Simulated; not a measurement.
# Na4Be3Sb: a trial structure relaxed, part 2 of 3

Where does this trial cell of Na4Be3Sb go when cell and atoms are let free?

DFT PBE, scalar-relativistic, plane waves, PAW. Earlier steps stand in the parts before.

## (3) Coarse relaxation

input.yaml

```yaml
crystal:
  lattice:
    - [3.55918555, 2.05489674, 2.85680679]
    - [-3.55918555, 2.05489674, 2.85680679]
    - [0.0, -4.10979348, 2.85680679]
  atoms:
    - { symbol: Na, position: [0.85719049, 0.85719049, 0.85719049] }
    - { symbol: Na, position: [0.14908779, 0.34390745, 0.64345109] }
    - { symbol: Na, position: [0.64345109, 0.14908779, 0.34390745] }
    - { symbol: Na, position: [0.34390745, 0.64345109, 0.14908779] }
    - { symbol: Be, position: [0.84229237, 0.65756428, 0.35091606] }
    - { symbol: Be, position: [0.35091606, 0.84229237, 0.65756428] }
    - { symbol: Be, position: [0.65756428, 0.35091606, 0.84229237] }
    - { symbol: Sb, position: [0.15558952, 0.15558952, 0.15558952] }
basis:
  ecutwfc: 420
kpoints:
  mp_grid: { grid: [3, 3, 3] }
hamiltonian:
  xc: pbe
scf:
  occupations: { method: gaussian, width: 0.1 }
  lower_state_search: "off"
output:
  forces: true
  stress: true
  eigenvalues: true
relax:
  adjacent_minimum: "off"
  f_tol: 0.04
  max_steps: 70
  cell: { stress_tol: 0.4 }
```

Started as:

```bash
> dft run input.yaml --threads 1 --pin off --max-ram 2560MiB --backend cpu --events-out ev --progress --plain --runs-dir out
```

The log of the run:

```text
Warning: RAYON_NUM_THREADS=1 ignored (pool sized by the plan → 1); use --threads N
Engine: dft, x86_64-unknown-linux-gnu
Pseudopotentials: kind: paw
Pseudopotential: Na, paw, valence charge 9, recommended cutoff 420 eV (normal), Na.paw
Pseudopotential: Be, paw, valence charge 2, recommended cutoff 420 eV (normal), Be.paw
Pseudopotential: Sb, paw, valence charge 15, recommended cutoff 420 eV (normal), Sb.paw
Functional definition: PBE
  parameter kappa = 0.804
  parameter beta = 0.06672455060314922
  exchange = pbe_x(kappa = kappa, mu = beta*pi^2/3)
  correlation = pbe_c(beta = beta)
Crystal: 8 atoms, lattice volume = 125.364 Å³
Basis set: ecut = 420 eV, 2493 PW (Γ), exchange–correlation on 72×72×72 points (8 copies of the dense FFT grid, shifted against one another)
Bands: 37, of which v1, the nominal top of the filled ones, is band 29 counted from 1 (28 counted from 0)
Symmetry: 3 space group operations
Space group: R3 (ITA 146), of the structure as read, at distance tolerance 5.0e-5 Å
k-points: 6 of 27 (time reversal used)
Non-local potential: Na, projectors of the file, l = 0: 3, l = 1: 2, l = 2: 1
Non-local potential: Be, projectors of the file, l = 0: 2, l = 1: 2, l = 2: 1
Non-local potential: Sb, projectors of the file, l = 0: 2, l = 1: 2, l = 2: 2, l = 3: 2
PAW form: soft (Blöchl's): semilocal exchange-correlation on the pseudo side does not see the compensation charge
PAW one-centre angular grid: Na, 110 points (default); XC on 64 Gauss nodes
PAW one-centre angular grid: Be, 110 points (default); XC on 64 Gauss nodes
PAW one-centre angular grid: Sb, 590 points (default); XC on 64 Gauss nodes
Initial density: superposition of atomic densities (neutral atoms: chi_scale 0, normalization atom), corrected by the library's trained network
Initial wavefunctions: pseudopotential atomic-orbital guess
Functional: x = pbe(κ = 0.804, μ = 0.2195149727645171), c = pbe(β = 0.06672455060314922)
SCF iter   1: F=—  HF=-12700.422385 eV  |F-HF|=—  |Δ(HF+E_count)|=         —  Δρ=2.82e-3  dr2=2.35e-2  ethr=1.77e-3  ⟨swp⟩=9.5  Hψ=1089  notcnv=0
preconditioner: auto → Resta (q_TF=auto, 2.392 Å⁻¹)  ε∞=5.0  [insulator: Δε(μ)=0.309 eV  Ē_g=6.442 eV  σ=0.100 eV  W_gap=0.91  n_scr=26 (ndim 8)  ℏωp=12.8 eV  f_vac=0.000  D(μ)=1.01/eV (n_scr^D=0)  ε∞_Penn≈5.0]
SCF iter   2: F=—  HF=-12700.415894 eV  |F-HF|=—  |Δ(HF+E_count)|=   6.49e-3  Δρ=1.54e-3  dr2=4.82e-3  ethr=4.12e-5  ⟨swp⟩=2.0  Hψ=366  notcnv=0
SCF iter   3: F=—  HF=-12700.414931 eV  |F-HF|=—  |Δ(HF+E_count)|=   9.63e-4  Δρ=5.25e-4  dr2=4.71e-4  ethr=8.46e-6  ⟨swp⟩=2.0  Hψ=251  notcnv=0
SCF iter   4: F=—  HF=-12700.414866 eV  |F-HF|=—  |Δ(HF+E_count)|=   6.49e-5  Δρ=1.26e-4  dr2=2.19e-5  ethr=8.27e-7  ⟨swp⟩=2.0  Hψ=258  notcnv=0
SCF iter   5: F=—  HF=-12700.414958 eV  |F-HF|=—  |Δ(HF+E_count)|=   9.14e-5  Δρ=3.15e-5  dr2=1.30e-6  ethr=3.85e-8  ⟨swp⟩=3.0  Hψ=341  notcnv=0
SCF iter   6: F=-12700.414958 eV  HF=-12700.414958 eV  |F-HF|=2.30e-8  |Δ(HF+E_count)|=   2.42e-7  Δρ=8.09e-6  dr2=6.10e-8  ethr=1.75e-10  ⟨swp⟩=7.5  Hψ=1107  notcnv=0
SCF 1 converged in 6 iterations: F = -12700.414958 eV  dr2 = 6.10e-8
relax step   1: F+E_penalty+E_count = -12700.41495785 eV  Δ(F+E_penalty+E_count) = +0.000e0 eV  max|allowed force component| = 1.966e0 eV/Å  Δτ_max = 0.0000 Å  P = +18.279 GPa  Ω = 125.364 Å³  (6 SCF iters, dr2 threshold 1.00e-7 eV, accepted)
Crystal: 8 atoms, lattice volume = 144.621 Å³
Basis set: ecut = 420 eV, 2855 PW (Γ), exchange–correlation on 72×72×72 points (8 copies of the dense FFT grid, shifted against one another)
Initial density: handed on by an earlier stage of this run
Initial wavefunctions: those handed on with the density
iter 1 solved again at ethr=3.09e-4 eV; its pass at ethr=3.10e-3 eV (dr2=1.76e-1 eV) is discarded
SCF iter   1: F=—  HF=-12702.286166 eV  |F-HF|=—  |Δ(HF+E_count)|=         —  Δρ=7.65e-3  dr2=1.81e-1  ethr=3.09e-4  ⟨swp⟩=1.0  Hψ=1269  notcnv=0
preconditioner: auto → Resta (q_TF=auto, 2.336 Å⁻¹)  ε∞=4.9  [insulator: Δε(μ)=0.382 eV  Ē_g=6.019 eV  σ=0.100 eV  W_gap=0.92  n_scr=26 (ndim 8)  ℏωp=12.0 eV  f_vac=0.000  D(μ)=0.99/eV (n_scr^D=0)  ε∞_Penn≈4.9]
SCF iter   2: F=—  HF=-12702.241461 eV  |F-HF|=—  |Δ(HF+E_count)|=   4.47e-2  Δρ=3.58e-3  dr2=2.83e-2  ethr=3.09e-4  ⟨swp⟩=2.2  Hψ=310  notcnv=0
SCF iter   3: F=—  HF=-12702.234171 eV  |F-HF|=—  |Δ(HF+E_count)|=   7.29e-3  Δρ=1.03e-3  dr2=2.05e-3  ethr=4.97e-5  ⟨swp⟩=2.0  Hψ=260  notcnv=0
SCF iter   4: F=—  HF=-12702.233849 eV  |F-HF|=—  |Δ(HF+E_count)|=   3.22e-4  Δρ=2.39e-4  dr2=1.30e-4  ethr=3.60e-6  ⟨swp⟩=2.0  Hψ=265  notcnv=0
SCF iter   5: F=—  HF=-12702.233660 eV  |F-HF|=—  |Δ(HF+E_count)|=   1.89e-4  Δρ=6.30e-5  dr2=6.12e-6  ethr=2.28e-7  ⟨swp⟩=2.0  Hψ=369  notcnv=0
SCF iter   6: F=-12702.233659 eV  HF=-12702.233659 eV  |F-HF|=1.62e-7  |Δ(HF+E_count)|=   5.59e-7  Δρ=1.59e-5  dr2=3.33e-7  ethr=1.40e-9  ⟨swp⟩=7.7  Hψ=996  notcnv=0
SCF 2 converged in 6 iterations: F = -12702.233659 eV  dr2 = 3.33e-7
relax step   2: F+E_penalty+E_count = -12702.23365922 eV  Δ(F+E_penalty+E_count) = -1.819e0 eV  max|allowed force component| = 5.573e-1 eV/Å  Δτ_max = 0.1311 Å  P = +7.550 GPa  Ω = 144.621 Å³  energy of the carried Pulay correction = -2.377e-3 eV  (6 SCF iters, dr2 threshold 8.00e-7 eV, accepted)
Crystal: 8 atoms, lattice volume = 161.818 Å³
Basis set: ecut = 420 eV, 3131 PW (Γ), exchange–correlation on 72×72×72 points (8 copies of the dense FFT grid, shifted against one another)
iter 1 solved again at ethr=2.23e-4 eV; its pass at ethr=3.10e-3 eV (dr2=1.27e-1 eV) is discarded
SCF iter   1: F=—  HF=-12703.004883 eV  |F-HF|=—  |Δ(HF+E_count)|=         —  Δρ=7.44e-3  dr2=1.29e-1  ethr=2.23e-4  ⟨swp⟩=1.2  Hψ=1157  notcnv=0
preconditioner: auto → Resta (q_TF=auto, 2.293 Å⁻¹)  ε∞=5.0  [insulator: Δε(μ)=0.406 eV  Ē_g=5.651 eV  σ=0.100 eV  W_gap=0.75  n_scr=26 (ndim 8)  ℏωp=11.3 eV  f_vac=0.000  D(μ)=0.68/eV (n_scr^D=0)  ε∞_Penn≈5.0]
SCF iter   2: F=—  HF=-12702.974068 eV  |F-HF|=—  |Δ(HF+E_count)|=   3.08e-2  Δρ=3.46e-3  dr2=2.13e-2  ethr=2.23e-4  ⟨swp⟩=2.0  Hψ=386  notcnv=0
SCF iter   3: F=—  HF=-12702.969989 eV  |F-HF|=—  |Δ(HF+E_count)|=   4.08e-3  Δρ=8.02e-4  dr2=9.26e-4  ethr=3.73e-5  ⟨swp⟩=2.0  Hψ=356  notcnv=0
SCF iter   4: F=—  HF=-12702.970136 eV  |F-HF|=—  |Δ(HF+E_count)|=   1.47e-4  Δρ=1.62e-4  dr2=6.97e-5  ethr=1.62e-6  ⟨swp⟩=2.5  Hψ=317  notcnv=0
SCF iter   5: F=—  HF=-12702.970131 eV  |F-HF|=—  |Δ(HF+E_count)|=   4.61e-6  Δρ=4.14e-5  dr2=3.45e-6  ethr=1.22e-7  ⟨swp⟩=2.7  Hψ=328  notcnv=0
SCF iter   6: F=-12702.970131 eV  HF=-12702.970131 eV  |F-HF|=1.71e-7  |Δ(HF+E_count)|=   3.99e-7  Δρ=1.35e-5  dr2=3.13e-7  ethr=1.40e-9  ⟨swp⟩=6.7  Hψ=954  notcnv=0
SCF 3 converged in 6 iterations: F = -12702.970131 eV  dr2 = 3.13e-7
relax step   3: F+E_penalty+E_count = -12702.97013075 eV  Δ(F+E_penalty+E_count) = -7.365e-1 eV  max|allowed force component| = 3.649e-1 eV/Å  Δτ_max = 0.1481 Å  P = +2.191 GPa  Ω = 161.818 Å³  energy of the carried Pulay correction = -4.233e-3 eV  (6 SCF iters, dr2 threshold 8.00e-7 eV, accepted)
[... from here on, the SCF cycles and remarks between the steps are left out ...]
relax step   4: F+E_penalty+E_count = -12703.48029244 eV  Δ(F+E_penalty+E_count) = -5.102e-1 eV  max|allowed force component| = 3.872e-1 eV/Å  Δτ_max = 0.1964 Å  P = -0.308 GPa  Ω = 171.264 Å³  energy of the carried Pulay correction = -5.163e-3 eV  (6 SCF iters, dr2 threshold 8.00e-7 eV, accepted)
relax step   5: F+E_penalty+E_count = -12704.01965727 eV  Δ(F+E_penalty+E_count) = -5.394e-1 eV  max|allowed force component| = 4.255e-1 eV/Å  Δτ_max = 0.1968 Å  P = -1.638 GPa  Ω = 173.303 Å³  energy of the carried Pulay correction = -5.356e-3 eV  (6 SCF iters, dr2 threshold 8.00e-7 eV, accepted)
relax step   6: F+E_penalty+E_count = -12704.43925157 eV  Δ(F+E_penalty+E_count) = -4.196e-1 eV  max|allowed force component| = 3.868e-1 eV/Å  Δτ_max = 0.1951 Å  P = -1.425 GPa  Ω = 168.885 Å³  energy of the carried Pulay correction = -4.934e-3 eV  (6 SCF iters, dr2 threshold 8.00e-7 eV, accepted)
relax step   7: F+E_penalty+E_count = -12704.60622634 eV  Δ(F+E_penalty+E_count) = -1.670e-1 eV  max|allowed force component| = 3.123e-1 eV/Å  Δτ_max = 0.1765 Å  P = -0.187 GPa  Ω = 161.627 Å³  energy of the carried Pulay correction = -4.214e-3 eV  (7 SCF iters, dr2 threshold 8.00e-7 eV, accepted)
relax step   8: F+E_penalty+E_count = -12704.66490302 eV  Δ(F+E_penalty+E_count) = -5.868e-2 eV  max|allowed force component| = 1.967e-1 eV/Å  Δτ_max = 0.1288 Å  P = -0.891 GPa  Ω = 162.048 Å³  energy of the carried Pulay correction = -4.256e-3 eV  (6 SCF iters, dr2 threshold 8.00e-7 eV, accepted)
relax step   9: F+E_penalty+E_count = -12704.68115504 eV  Δ(F+E_penalty+E_count) = -1.625e-2 eV  max|allowed force component| = 1.666e-1 eV/Å  Δτ_max = 0.0770 Å  P = -0.533 GPa  Ω = 158.456 Å³  energy of the carried Pulay correction = -3.888e-3 eV  (6 SCF iters, dr2 threshold 8.00e-7 eV, accepted)
relax step  10: F+E_penalty+E_count = -12704.69564263 eV  Δ(F+E_penalty+E_count) = -1.449e-2 eV  max|allowed force component| = 1.542e-1 eV/Å  Δτ_max = 0.0541 Å  P = +0.505 GPa  Ω = 154.602 Å³  energy of the carried Pulay correction = -3.482e-3 eV  (6 SCF iters, dr2 threshold 8.00e-7 eV, accepted)
relax step  11: F+E_penalty+E_count = -12704.70295026 eV  Δ(F+E_penalty+E_count) = -7.308e-3 eV  max|allowed force component| = 4.476e-2 eV/Å  Δτ_max = 0.0588 Å  P = +0.036 GPa  Ω = 155.726 Å³  energy of the carried Pulay correction = -3.601e-3 eV  (6 SCF iters, dr2 threshold 8.00e-7 eV, accepted)
relax step  12: F+E_penalty+E_count = -12704.70363240 eV  Δ(F+E_penalty+E_count) = -6.821e-4 eV  max|allowed force component| = 4.681e-3 eV/Å  Δτ_max = 0.0138 Å  P = +0.011 GPa  Ω = 156.049 Å³  energy of the carried Pulay correction = -3.635e-3 eV  (5 SCF iters, dr2 threshold 1.25e-7 eV, accepted)
relax step  13: F+E_penalty+E_count = -12704.81645553 eV  Δ(F+E_penalty+E_count) = -1.128e-1 eV  max|allowed force component| = 5.706e-3 eV/Å  Δτ_max = 0.0000 Å  P = +1.180 GPa  Ω = 156.049 Å³  stress off target by 1.70e0 GPa  SCF on the basis re-selected at this cell (its energy is not comparable with the rows above)  (6 SCF iters)
relax step  14: F+E_penalty+E_count = -12704.85897480 eV  Δ(F+E_penalty+E_count) = -4.252e-2 eV  max|allowed force component| = 6.183e-2 eV/Å  Δτ_max = 0.0778 Å  P = +0.323 GPa  Ω = 161.185 Å³  energy of the carried Pulay correction = -5.246e-4 eV  (7 SCF iters, dr2 threshold 8.00e-7 eV, accepted)
relax step  15: F+E_penalty+E_count = -12704.86309213 eV  Δ(F+E_penalty+E_count) = -4.117e-3 eV  max|allowed force component| = 3.111e-2 eV/Å  Δτ_max = 0.0604 Å  P = -0.311 GPa  Ω = 165.861 Å³  energy of the carried Pulay correction = -1.167e-3 eV  (6 SCF iters, dr2 threshold 2.39e-7 eV, accepted)
iter 1 solved again at ethr=4.38e-6 eV; its pass at ethr=3.10e-3 eV (dr2=2.50e-3 eV) is discarded
SCF iter   1: F=—  HF=-12704.860763 eV  |F-HF|=—  |Δ(HF+E_count)|=         —  Δρ=4.26e-4  dr2=6.71e-6  ethr=4.38e-6  ⟨swp⟩=2.5  Hψ=1523  notcnv=0
eigensolver tolerance schedule: the retry pair's looser diagonalisation over-reported the residual by 371.32 of it (diagonalisation noise at 1.11 of the residual, at the tolerance the schedule requests for it); recorded, not acted on — ethr = c·dr2/N_el stays at c = 1.0e-1
preconditioner: auto → Resta (q_TF=auto, 2.283 Å⁻¹)  ε∞=4.3  [insulator: Δε(μ)=0.125 eV  Ē_g=6.144 eV  σ=0.100 eV  W_gap=0.55  n_scr=24 (ndim 8)  ℏωp=11.2 eV  f_vac=0.000  D(μ)=3.37/eV (n_scr^D=24)  ε∞_Penn≈4.3]
SCF iter   2: F=—  HF=-12704.863125 eV  |F-HF|=—  |Δ(HF+E_count)|=   2.36e-3  Δρ=2.15e-4  dr2=1.76e-6  ethr=1.18e-8  ⟨swp⟩=2.2  Hψ=351  notcnv=0
SCF iter   3: F=—  HF=-12704.863944 eV  |F-HF|=—  |Δ(HF+E_count)|=   8.18e-4  Δρ=1.24e-5  dr2=9.40e-8  ethr=3.08e-9  ⟨swp⟩=2.0  Hψ=395  notcnv=0
SCF iter   4: F=—  HF=-12704.863946 eV  |F-HF|=—  |Δ(HF+E_count)|=   2.35e-6  Δρ=3.04e-6  dr2=2.68e-8  ethr=1.65e-10  ⟨swp⟩=2.0  Hψ=262  notcnv=0
SCF iter   5: F=-12704.863946 eV  HF=-12704.863946 eV  |F-HF|=9.64e-11  |Δ(HF+E_count)|=   5.05e-8  Δρ=6.78e-7  dr2=1.26e-9  ethr=8.98e-12  ⟨swp⟩=4.0  Hψ=809  notcnv=0
SCF 16 converged in 5 iterations: F = -12704.863946 eV  dr2 = 1.26e-9
relax step  16: F+E_penalty+E_count = -12704.86394592 eV  Δ(F+E_penalty+E_count) = -8.538e-4 eV  max|allowed force component| = 3.110e-2 eV/Å  Δτ_max = 0.0000 Å  P = -0.321 GPa  Ω = 165.861 Å³  stress off target by 3.65e-1 GPa  SCF on the basis re-selected at this cell (its energy is not comparable with the rows above)  (5 SCF iters)
basis re-selected at this cell: Δ(F+E_penalty+E_count) = -8.538e-4 eV, ΔP = -0.010 GPa vs the last step (what re-selecting the basis moved, of the pressure what is left beyond the Pulay correction that the steps carried, after the strain that the cell walked since its last selection, with what the two solves' SCF thresholds leave and, on support functions, any second-order correction that the steps lacked; it is no measure of the basis error at this ecutwfc). This SCF's stress stands 3.65e-1 GPa from its target on what of the cell is left free (relax.cell.stress_tol is 4.00e-1 GPa) and its largest allowed force component is 3.11e-2 eV/Å (relax.f_tol is 4.00e-2 eV/Å): within both
SCF converged after 5 iterations
Free energy (F): -12704.863946 eV
Harris-Foulkes:  -12704.863946 eV  (|F-HF|=9.64e-11)
Internal energy: -12704.847113 eV  (E = F + TS)
E sigma→0 (E₀):  -12704.855529 eV
Entropy (-TS):   -0.016833 eV (-2.104 meV/atom)
Fermi energy:    4.903127 eV
--- Per-component energies (eV) ---
  E_band       = -1072.053186
  E_kinetic    = 738.447091
  E_local      = -7351.675922  (includes V_loc(G=0)·N_el)
  E_nonlocal   = 838.845340
  E_hartree    = 2856.364895
  E_xc         = -347.202788
  E_vxc        = -350.781712  (∫ρ·V_xc dr)
  E_paw        = -5807.363010  (= ΣΔE_a)
  E_vpaw       = -659.617674  (= ΣTr[D̂ρ^β])
  E_aug_tail   = -0.000121  (compensation charges beyond the density's cutoff)
  E_ewald      = -3632.262598
  E_smearing   = -0.016833  (= −TS)
  E_closure    = 0.000000  (closes the sum)
  Σ components = -12704.863946   (vs F -12704.863946, Δ=0.00e0)
--- Forces (eV/Å), atoms counted from 1 ---
  atom   1  Na    -0.00000000    -0.00000000     0.00668855
  atom   2  Na    -0.02710123     0.01525571    -0.00814431
  atom   3  Na     0.00033879    -0.03109821    -0.00814431
  atom   4  Na     0.02676245     0.01584250    -0.00814431
  atom   5  Be     0.00384599    -0.00765381     0.00819845
  atom   6  Be     0.00470540     0.00715763     0.00819845
  atom   7  Be    -0.00855139     0.00049618     0.00819845
  atom   8  Sb     0.00000000     0.00000000    -0.00685712
  max |Σ_I F_I| component: 6.14e-6 eV/Å
--- Stress (GPa, compression-positive) ---
       -0.364709       0.000000      -0.000000
       -0.000000      -0.364709      -0.000000
       -0.000000      -0.000000      -0.234253
  P = ⅓ Tr σ = -0.3212 GPa (-3.212 kbar)
--- Band table (eV; the first three rows and the last of 6) ---
  k-point 0: bands = ["-47.8839", "-47.8708", "-47.8708", "-47.5192", "-23.8601", "-23.8601", "-23.8438", "-23.8351", "-23.8351", "-19.9022", "-19.9022", "-19.8369", "-19.7838", "-19.7838", "-19.7786", "-19.7579", "-19.7579", "-19.7454", "-19.4746", "-19.4342", "-19.4342", "-4.8191", "1.0495", "1.5723", "1.5723", "2.5585", "3.5329", "3.5329", "4.9243", "4.9243", "6.0140", "6.9265", "6.9265", "7.6287", "8.5212", "9.3527", "9.3527"]
  k-point 1: bands = ["-47.8818", "-47.8765", "-47.8673", "-47.5192", "-23.8601", "-23.8601", "-23.8438", "-23.8352", "-23.8351", "-19.9247", "-19.8684", "-19.8433", "-19.7905", "-19.7814", "-19.7779", "-19.7604", "-19.7546", "-19.7477", "-19.4748", "-19.4349", "-19.4340", "-4.7119", "0.0742", "1.4548", "2.0141", "2.4890", "3.6035", "4.3133", "4.5233", "5.7298", "6.3405", "6.7743", "7.0683", "7.6103", "8.5185", "8.8905", "9.2915"]
  k-point 2: bands = ["-47.8812", "-47.8769", "-47.8674", "-47.5192", "-23.8601", "-23.8601", "-23.8438", "-23.8351", "-23.8351", "-19.9246", "-19.8715", "-19.8341", "-19.7969", "-19.7857", "-19.7746", "-19.7587", "-19.7534", "-19.7492", "-19.4749", "-19.4353", "-19.4341", "-4.6206", "0.0435", "0.6221", "1.9780", "2.9919", "3.5259", "4.4972", "4.9645", "5.7108", "5.9470", "6.9368", "7.1228", "7.9281", "8.3790", "9.3704", "9.4771"]
  k-point 5: bands = ["-47.8813", "-47.8764", "-47.8678", "-47.5192", "-23.8601", "-23.8600", "-23.8438", "-23.8351", "-23.8351", "-19.9267", "-19.8657", "-19.8360", "-19.8006", "-19.7835", "-19.7762", "-19.7570", "-19.7535", "-19.7501", "-19.4747", "-19.4352", "-19.4346", "-4.5660", "0.1622", "0.5949", "1.7308", "2.6964", "3.2169", "4.1106", "5.2155", "5.4041", "6.1346", "6.8652", "7.8229", "8.8077", "8.9828", "9.7590", "10.2389"]
--- Relaxed structure (14 steps of the walk, 14 accepted, 2 SCFs on fresh bases) ---
  F+E_penalty+E_count = -12704.86394592 eV   max|allowed force component| = 3.110e-2 eV/Å   (the final SCF, on the basis selected at the relaxed cell)
  cell:  # Å, volume = 165.8612 Å³
    - [4.390739745973907, 2.5349947742796233, 2.4835837912353202]
    - [-4.390739745973907, 2.5349947742796233, 2.4835837912353202]
    - [7.513428909095919e-18, -5.069989548559248, 2.4835837912353202]
  atoms:
    - { symbol: Na, position: [0.7102077816244616, 0.7102077816244616, 0.7102077816244616] }
    - { symbol: Na, position: [0.14971458617571026, 0.41756153262771156, 0.6204336457105996] }
    - { symbol: Na, position: [0.6204336457105996, 0.14971458617571032, 0.4175615326277115] }
    - { symbol: Na, position: [0.41756153262771156, 0.6204336457105994, 0.14971458617571032] }
    - { symbol: Be, position: [0.9803927299461583, 0.7290579362700006, 0.2973250394060429] }
    - { symbol: Be, position: [0.2973250394060429, 0.9803927299461581, 0.7290579362700004] }
    - { symbol: Be, position: [0.7290579362700006, 0.29732503940604293, 0.9803927299461581] }
    - { symbol: Sb, position: [0.09530579823931525, 0.09530579823931525, 0.09530579823931526] }
```

Run time: 40 s. Hardware: 1 thread of Intel Xeon at 2.80GHz (Skylake/Cascade Lake), shared host; peak memory 0.44 GiB.

Relaxation path:

```csv
step,energy from step 1 (eV/cell),largest force component (eV/Å),pressure (GPa),volume (Å³)
1,0.0000,1.9661,18.28,125.36
2,-1.8187,0.5573,7.55,144.62
3,-2.5552,0.3649,2.19,161.82
4,-3.0653,0.3872,-0.31,171.26
5,-3.6047,0.4255,-1.64,173.30
6,-4.0243,0.3868,-1.43,168.88
7,-4.1913,0.3123,-0.19,161.63
8,-4.2499,0.1967,-0.89,162.05
9,-4.2662,0.1666,-0.53,158.46
10,-4.2807,0.1542,0.51,154.60
11,-4.2880,0.0448,0.04,155.73
12,-4.2887,0.0047,0.01,156.05
13,-4.4015,0.0057,1.18,156.05
14,-4.4440,0.0618,0.32,161.18
15,-4.4481,0.0311,-0.31,165.86
16,-4.4490,0.0311,-0.32,165.86
```

Step 1 is the start. Steps 13, 16 each repeat the geometry before them on a plane-wave basis chosen anew, so the energy can jump there without any move.

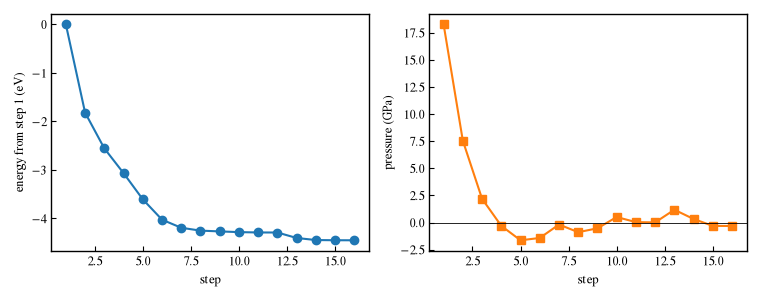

Energy and pressure along the relaxation.

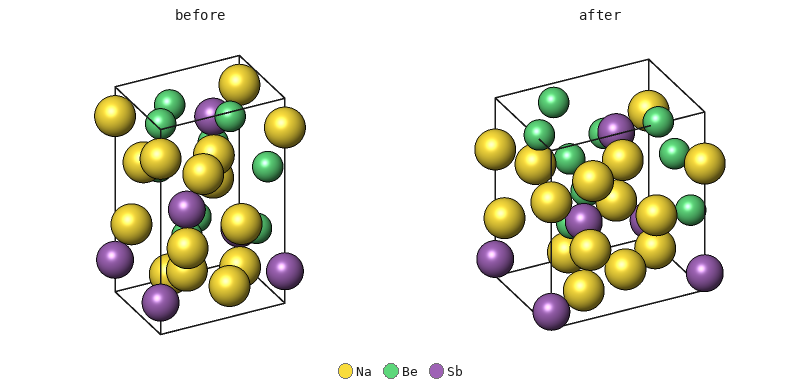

The structure before (left) and after (right) the relaxation, drawn at the same scale.

Lengths and angles in the start's conventional setting:

|  | before | after | change |
| --- | --- | --- | --- |
| a (Å) | 7.118 | 8.781 | +23.4 % |
| b (Å) | 7.118 | 8.781 | +23.4 % |
| c (Å) | 8.570 | 7.451 | -13.1 % |
| volume (Å³/atom) | 15.67 | 20.73 | +32.3 % |
| shortest distance (Å) | 2.557 | 2.595 | +1.5 % |
| space group (0.01 Å) | R3 | R3 | same |

Forces and stress were held to the start's 3 operations: a distortion of lower symmetry was not tested.

(Continued in part 3 of 3.)
